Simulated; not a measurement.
# AlFe (Pm-3m): which electronic and magnetic state is lowest, part 2 of 2

Which start takes AlFe (Pm-3m) lowest in energy?

DFT PBE, scalar-relativistic, plane waves, PAW. The steps go on from the part before.

## (4) Antiferromagnetic, doubled cell, propagation vector (0, 1/2, 1/2)

Contents of input.yaml:

```yaml
crystal:
  lattice:
    - [2.9100011415, 0.0, 0.0]
    - [0.0, 2.9100011415, 2.9100011415]
    - [0.0, 0.0, 5.820002283]
  atoms:
    - { symbol: Al, position: [0.0, 0.0, 0.0] }
    - { symbol: Fe, position: [0.5, 0.5, 0.0], spin: 2.5 }
    - { symbol: Al, position: [0.0, 0.0, 0.5] }
    - { symbol: Fe, position: [0.5, 0.5, 0.5], spin: -2.5 }
basis:
  ecutwfc: 420
  ecutrho_ratio: 4
kpoints:
  mp_grid: { grid: [12, 12, 6] }
hamiltonian:
  xc: pbe
scf:
  occupations: { method: gaussian, width: 0.05 }
output:
  forces: true
  stress: true
  eigenvalues: true
  populations: true
magnetization:
  spin_polarized: true
```

On the command line:

```
> dft run input.yaml --threads 4 --pin off --max-ram 9216MiB --backend cpu --events-out ev --progress --plain --runs-dir out
```

Output, cut to the lines that bear on the results:

```text
Warning: RAYON_NUM_THREADS=4 ignored (pool sized by the plan → 4); use --threads N
[...]
Pseudopotentials: kind: paw
Pseudopotential: Al, paw, valence charge 3, recommended cutoff 420 eV (normal), Al.paw
Pseudopotential: Fe, paw, valence charge 16, recommended cutoff 420 eV (normal), Fe.paw
Functional definition: PBE
[...]
Crystal: 4 atoms, lattice volume = 49.284 Å³
Basis set: ecut = 420 eV, 961 PW (Γ), exchange–correlation on 40×60×80 points (8 copies of the dense FFT grid, shifted against one another)
Bands: 26, of which v1, the nominal top of the filled ones, is band 19 counted from 1 (18 counted from 0)
Symmetry: 16 space group operations
Space group: P4/mmm (ITA 123), of the structure as read, at distance tolerance 3.7e-5 Å
Magnetic group: BNS 123.349 (UNI 1009), of the structure as read, at distance tolerance 3.7e-5 Å
k-points: 112 of 864
[...]
Starting moments: Σ|m| = 5 μB on 2 of 4 sites
[...]
Free energy (F): -10037.168403 eV
[...]
E sigma→0 (E₀):  -10037.164587 eV
Entropy (-TS):   -0.007632 eV (-1.908 meV/atom)
Fermi energy:    13.537804 eV
[...]
--- Forces (eV/Å), atoms counted from 1 ---
  atom   1  Al    -0.00000000     0.00000000     0.00000000
  atom   2  Fe    -0.00000000     0.00000000     0.00000000
  atom   3  Al     0.00000000     0.00000000     0.00000000
  atom   4  Fe     0.00000000     0.00000000    -0.00000000
[...]
--- Stress (GPa, compression-positive) ---
       -8.863169       0.000000      -0.000000
        0.000000      -2.751317       0.000000
        0.000000       0.000000      -2.751317
  P = ⅓ Tr σ = -4.7886 GPa (-47.886 kbar)
--- Band table (eV; the first three rows and the last of 224) ---
[... band rows left out ...]
[...]
--- Löwdin populations: 4 sites ---
  site symbol       q [e]    m [muB]
     0     Al      3.1795    -0.0000
     1     Fe     15.6632     1.0209
     2     Al      3.1795    -0.0000
     3     Fe     15.6632    -1.0209
  spilling = 0.008283 (of n_electrons = 38.000000)
```

It took 9.6 s on 4 threads of AMD EPYC 9R45 (Zen 5), shared host; peak memory 1 GiB.

Result: volume 12.321 Å³/atom, pressure -4.79 GPa, a metal on this mesh, spin moments in the atoms' spheres Fe 0.98, -0.98 μB.

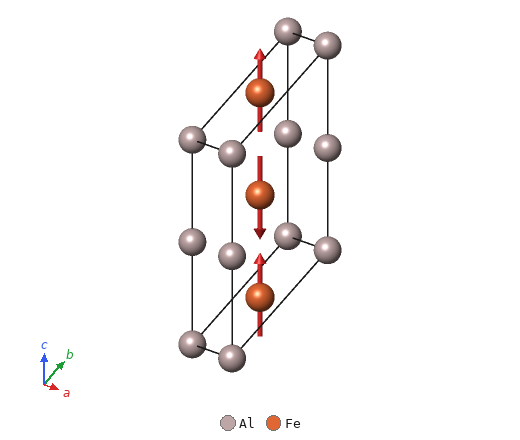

Spin moments on the atoms; the longest arrow is 0.98 μB, and the direction is arbitrary without spin–orbit coupling.

## (5) Antiferromagnetic, doubled cell, propagation vector (1/2, 1/2, 1/2)

Contents of input.yaml:

```yaml
crystal:
  lattice:
    - [2.9100011415, 0.0, 2.9100011415]
    - [0.0, 2.9100011415, 2.9100011415]
    - [0.0, 0.0, 5.820002283]
  atoms:
    - { symbol: Al, position: [0.0, 0.0, 0.0] }
    - { symbol: Fe, position: [0.5, 0.5, 0.75], spin: 2.5 }
    - { symbol: Al, position: [0.0, 0.0, 0.5] }
    - { symbol: Fe, position: [0.5, 0.5, 0.25], spin: -2.5 }
basis:
  ecutwfc: 420
  ecutrho_ratio: 4
kpoints:
  mp_grid: { grid: [12, 12, 6] }
hamiltonian:
  xc: pbe
scf:
  occupations: { method: gaussian, width: 0.05 }
output:
  forces: true
  stress: true
  eigenvalues: true
  populations: true
magnetization:
  spin_polarized: true
```

On the command line:

```
> dft run input.yaml --threads 4 --pin off --max-ram 9216MiB --backend cpu --events-out ev --progress --plain --runs-dir out
```

Output, cut to the lines that bear on the results:

```text
Warning: RAYON_NUM_THREADS=4 ignored (pool sized by the plan → 4); use --threads N
[...]
[... 4 set-up lines as earlier in the session ...]
[...]
Crystal: 4 atoms, lattice volume = 49.284 Å³
Basis set: ecut = 420 eV, 941 PW (Γ), exchange–correlation on 60×60×80 points (8 copies of the dense FFT grid, shifted against one another)
Bands: 26, of which v1, the nominal top of the filled ones, is band 19 counted from 1 (18 counted from 0)
[... 1 set-up line as earlier in the session ...]
Space group: Fm-3m (ITA 225), of the structure as read, at distance tolerance 3.7e-5 Å
Magnetic group: BNS 225.121 (UNI 1623), of the structure as read, at distance tolerance 3.7e-5 Å
k-points: 44 of 864
[...]
Starting moments: Σ|m| = 5 μB on 2 of 4 sites
Starting magnetic order: antiferromagnet; a translation exchanges its spin sublattices: spin-degenerate at every k-point
[...]
WARN: the starting moments were not kept: 1 of 2 ended reversed and 1 kept their direction, counting a site from 0.1 of the cell's largest site moment. The largest reversed, site 1 (counted from 0, in the order of the report's site_moments_mub), started with +2.5 μB and closes at -7.9e-1 [...]
Per-site moments (μB) at R_I (Å): [(0.03133108850467583, 1.0395556518520448), (-0.7929749571863169, 1.0395556518520448), (0.03133108850467583, 1.0395556518520448), (-0.7929883153783717, 1.039555651852045)]
Free energy (F): -10037.215171 eV
[...]
E sigma→0 (E₀):  -10037.212214 eV
Entropy (-TS):   -0.005913 eV (-1.478 meV/atom)
Fermi energy:    13.505706 eV
[...]
--- Forces (eV/Å), atoms counted from 1 ---
  atom   1  Al     0.00000000     0.00000000     0.00000000
  atom   2  Fe    -0.00000000    -0.00000000    -0.00000000
  atom   3  Al     0.00000000    -0.00000000    -0.00000000
  atom   4  Fe     0.00000000     0.00000000     0.00000000
[...]
--- Stress (GPa, compression-positive) ---
       -5.909986       0.000000       0.000000
        0.000000      -5.909986       0.000000
        0.000000      -0.000000      -5.909986
  P = ⅓ Tr σ = -5.9100 GPa (-59.100 kbar)
--- Band table (eV; the first three rows and the last of 88) ---
[... band rows left out ...]
[...]
--- Löwdin populations: 4 sites ---
  site symbol       q [e]    m [muB]
     0     Al      3.1659     0.0677
     1     Fe     15.6747    -0.8201
     2     Al      3.1659     0.0677
     3     Fe     15.6746    -0.8201
  spilling = 0.008391 (of n_electrons = 38.000000)
```

Run time: 5.3 s. Hardware: 4 threads of AMD EPYC 9R45 (Zen 5), shared host; peak memory 0.66 GiB.

Result: volume 12.321 Å³/atom, pressure -5.91 GPa, no gap, spin moments in the atoms' spheres Fe -0.79 μB.

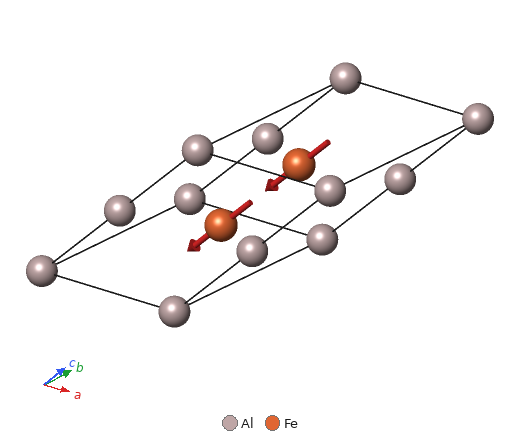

Spin moments on the atoms; the longest arrow is 0.79 μB, and the direction is arbitrary without spin–orbit coupling.

## (6) Small parallel starting moments

Contents of input.yaml:

```yaml
crystal:
  lattice:
    - [2.9100011415, 0.0, 0.0]
    - [0.0, 2.9100011415, 0.0]
    - [0.0, 0.0, 2.9100011415]
  atoms:
    - { symbol: Al, position: [0.0, 0.0, 0.0] }
    - { symbol: Fe, position: [0.5, 0.5, 0.5], spin: 0.5 }
basis:
  ecutwfc: 420
  ecutrho_ratio: 4
kpoints:
  mp_grid: { grid: [12, 12, 12] }
hamiltonian:
  xc: pbe
scf:
  occupations: { method: gaussian, width: 0.05 }
output:
  forces: true
  stress: true
  eigenvalues: true
  populations: true
magnetization:
  spin_polarized: true
```

On the command line:

```
> dft run input.yaml --threads 4 --pin off --max-ram 9216MiB --backend cpu --events-out ev --progress --plain --runs-dir out
```

Output, cut to the lines that bear on the results:

```text
Warning: RAYON_NUM_THREADS=4 ignored (pool sized by the plan → 4); use --threads N
[...]
[... 4 set-up lines as earlier in the session ...]
[...]
Crystal: 2 atoms, lattice volume = 24.642 Å³
Basis set: ecut = 420 eV, 461 PW (Γ), exchange–correlation on 40×40×40 points (8 copies of the dense FFT grid, shifted against one another)
Bands: 14, of which v1, the nominal top of the filled ones, is band 10 counted from 1 (9 counted from 0)
[... 2 set-up lines as earlier in the session ...]
Magnetic group: BNS 221.92 (UNI 1594), of the structure as read, at distance tolerance 2.9e-5 Å
k-points: 84 of 1728
[...]
Starting moments: Σ|m| = 0.5 μB on 1 of 2 sites
[...]
Per-site moments (μB) at R_I (Å): [(-0.03133447628709773, 1.039555651852045), (0.7930077901214431, 1.039555651852045)]
Free energy (F): -5018.607585 eV
[...]
E sigma→0 (E₀):  -5018.606107 eV
Entropy (-TS):   -0.002956 eV (-1.478 meV/atom)
Fermi energy:    13.505710 eV
[...]
--- Forces (eV/Å), atoms counted from 1 ---
  atom   1  Al    -0.00000000     0.00000000     0.00000000
  atom   2  Fe     0.00000000    -0.00000000     0.00000000
[...]
--- Stress (GPa, compression-positive) ---
       -5.909830      -0.000000       0.000000
        0.000000      -5.909830       0.000000
        0.000000       0.000000      -5.909830
  P = ⅓ Tr σ = -5.9098 GPa (-59.098 kbar)
--- Band table (eV; the first three rows and the last of 168) ---
  k-point 0 ↑: bands = ["-73.2511", "-39.3120", "-39.3120", "-39.3120", "3.2433", "11.0555", "11.0555", "13.0469", "13.0469", "13.0469", "19.5797", "19.5797", "19.5797", "22.5664"]
[...]
--- Löwdin populations: 2 sites ---
  site symbol       q [e]    m [muB]
     0     Al      3.1659    -0.0677
     1     Fe     15.6747     0.8201
  spilling = 0.008391 (of n_electrons = 19.000000)
```

Run time: 0.7 s. Hardware: 4 threads of AMD EPYC 9R45 (Zen 5), shared host; peak memory 0.4 GiB.

This gives: volume 12.321 Å³/atom, pressure -5.91 GPa, no gap, spin moments in the atoms' spheres Fe 0.79 μB.

## (7) The magnetic starts side by side

Energies have the smearing extrapolated to zero.

| start | from the base state (meV/atom) | gap (eV) | pressure (GPa) | moments in spheres (μB) |
| --- | --- | --- | --- | --- |
| ferromagnetic | 0.0 | metal | -5.91 | Fe 0.79 |
| no spin polarisation | 19.2 | metal | -7.11 | none |
| antiferromagnetic, doubled cell, propagation vector (0, 0, 1/2) | 9.4 | metal | -6.06 | Fe 0.71, -0.71 |
| antiferromagnetic, doubled cell, propagation vector (0, 1/2, 1/2) | 11.9 | metal | -4.79 | Fe 0.98, -0.98 |
| antiferromagnetic, doubled cell, propagation vector (1/2, 1/2, 1/2) | 0.0 | metal | -5.91 | Fe -0.79 |
| small parallel starting moments | 0.0 | metal | -5.91 | Fe 0.79 |

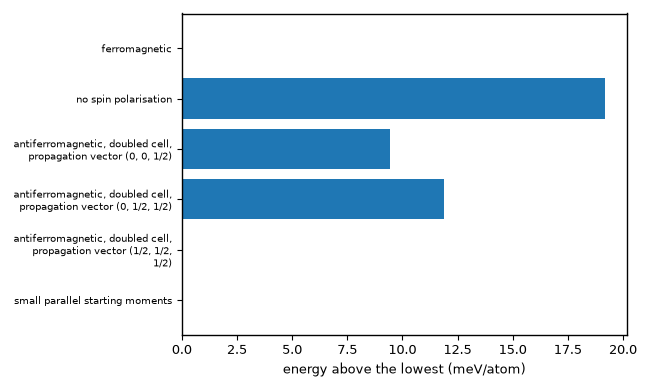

Energy of each magnetic start above the lowest.

Propagation vectors are in units of the typed cell's reciprocal vectors.

## (8) Results

The summary covers parts 1 to 2.

| quantity | value |
| --- | --- |
| lowest magnetic start | ferromagnetic |
| next in this table | 9.4 meV/atom higher |

In words: The lowest state comes from the start «ferromagnetic», matched within 0.3 meV/atom by «antiferromagnetic, doubled cell, propagation vector (1/2, 1/2, 1/2)», «small parallel starting moments»; the next lies 9.4 meV/atom higher. The start «antiferromagnetic, doubled cell, propagation vector (1/2, 1/2, 1/2)» ended with parallel moments, so the order typed was lost. At this cell, forbidding spin polarisation costs 19 meV/atom. Only a few orders and starts were tried, so a lower state isn't excluded.
